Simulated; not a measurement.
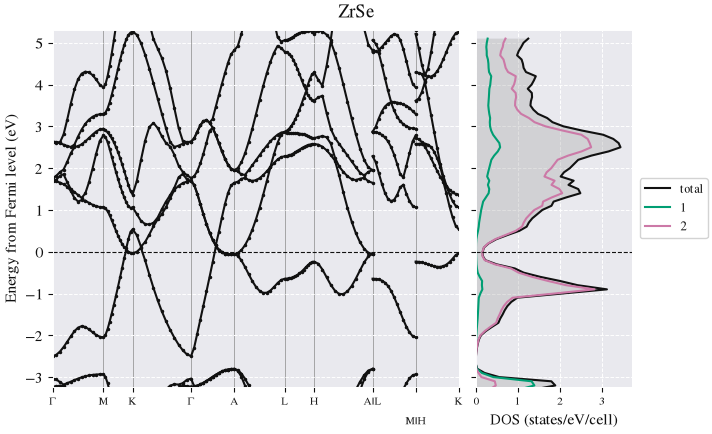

Band structure and density of states. Energies are counted from the Fermi level. The partial curves are projected on Löwdin-orthogonalised atomic shells.

System: ZrSe, space group P-6m2 (No. 187), 2 atoms in the cell; a = 3.58 Å, b = 3.58 Å, c = 3.64 Å, α = 90.00°, β = 90.00°, γ = 120.00°.

Computed with an electronic-structure code: DFT LDA, scalar-relativistic, plane waves, PAW, no spin polarisation, 15×15×12 k mesh, 420 eV cutoff, Gaussian smearing of 0.1 eV.

Q: Assign each number in the legend. The candidates: Se, Zr.

A: 1 is Se; 2 is Zr.

Q: Metal, semiconductor or insulator?

A: A metal: bands cross the Fermi level along this path.

The cell is at −7 GPa in this functional.

Time and hardware: the LDA single point behind this (2 atoms in its input) took 60 s (wall time) on one thread of Intel Xeon Platinum 8488C (Sapphire Rapids). The host was shared with other jobs. The program was a development build.
